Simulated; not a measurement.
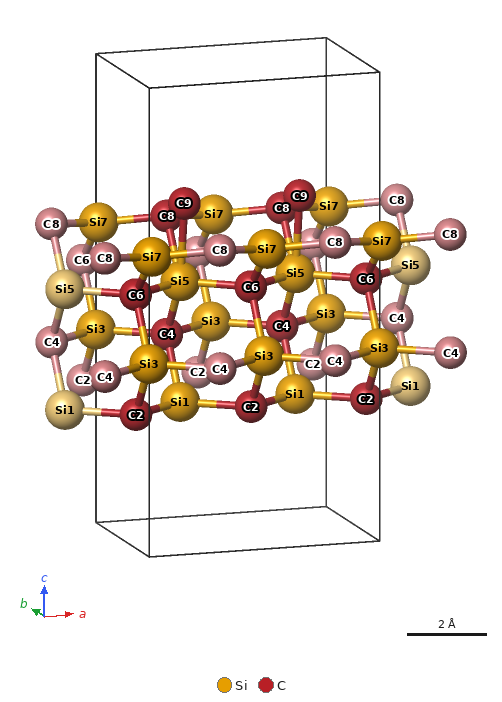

The input geometry (ball-and-stick view of the 2 × 1 repeat of the cell, with the vacuum cut short, seen slightly off an axis; neighbours outside the cell are drawn fainter; atoms are numbered from 1 in the order of the input).

## Si4C5: single-point calculation (part 1 of 2)

Si4C5 (slab, 9 atoms in the cell), computed with DFT, PBE, plane waves, PAW, PAW set soft_1, spin-polarised.

The structure derives from an entry of the Crystallography Open Database. Figures and captions count atoms from 1; the log counts them from 0 in places.

Input file
```yaml
crystal:
  lattice:
    - [3.0967389835, 0.0, 0.0]
    - [0.0, 4.3794502696, 0.0]
    - [0.0, 0.0, 20.1332068409]
  atoms:
    - { symbol: Si, position: [0.5, 0.5, 0.1986767449] }
    - { symbol: C, position: [0.0, 0.25, 0.1986767449] }
    - { symbol: Si, position: [0.0, 0.0, 0.2755829975] }
    - { symbol: C, position: [0.5, 0.75, 0.2755829975] }
    - { symbol: Si, position: [0.5, 0.4971399929, 0.3554907356] }
    - { symbol: C, position: [0.0, 0.2559423736, 0.3541649052] }
    - { symbol: Si, position: [0.0, 0.9498903522, 0.4168952508] }
    - { symbol: C, position: [0.5, 0.7547379257, 0.4288043583] }
    - { symbol: C, position: [0.5, 1.4214045924, 0.4598987161], spin: 2.0 }
basis:
  ecutrho_ratio: 4
kpoints:
  mp_grid: { grid: [9, 6, 1] }
hamiltonian:
  xc: pbe
  pseudopotentials: { kind: paw, paw: { folder: soft_1 } }
scf:
  occupations: { method: gaussian, width: 0.05 }
output:
  forces: true
  eigenvalues: true
magnetization:
  spin_polarized: true
efield:
  axis: 3
  dipole_correction: true
  ramp_width: 0.04
```

Run on 2 threads of AMD EPYC (Zen 5), 32 GiB of memory available, shared host.

Launch command:
```bash
dft run input.yaml --threads 2 --pin off --max-ram 6144MiB --backend cpu --events-out ev --progress --plain --runs-dir out
```

Output
```
Engine: dft, x86_64-unknown-linux-gnu
Pseudopotentials: kind: paw
Pseudopotential: Si, paw, valence charge 4, recommended cutoff 420 eV (normal), [file]
Pseudopotential: C, paw, valence charge 4, recommended cutoff 420 eV (normal), [file]
Functional definition: PBE
  parameter kappa = 0.804
  parameter beta = 0.06672455060314922
  exchange = pbe_x(kappa = kappa, mu = beta*pi^2/3)
  correlation = pbe_c(beta = beta)
Crystal: 9 atoms, lattice volume = 273.047 Å³
Basis set: ecut = 420 eV, 5299 PW (Γ), exchange–correlation on 48×60×270 points (8 copies of the dense FFT grid, shifted against one another)
Bands: 28, of which v1, the nominal top of the filled ones, is band 18 counted from 1 (17 counted from 0)
Symmetry: 2 space group operations
k-points: 20 of 54 (time reversal used)
Non-local potential: Si, projectors of the file, l = 0: 2, l = 1: 2, l = 2: 1
Non-local potential: C, projectors of the file, l = 0: 2, l = 1: 2, l = 2: 1
PAW form: soft (Blöchl's): semilocal exchange-correlation on the pseudo side does not see the compensation charge
PAW one-centre angular grid: Si, 110 points (default); XC on 64 Gauss nodes
PAW one-centre angular grid: C, 110 points (default); XC on 64 Gauss nodes
Initial density: superposition of atomic densities (neutral atoms: chi_scale 0, normalization atom)
Starting moments: Σ|m| = 2 μB on 1 of 9 sites
Initial wavefunctions: pseudopotential atomic-orbital guess
Functional: x = pbe(κ = 0.804, μ = 0.2195149727645171), c = pbe(β = 0.06672455060314922)
```
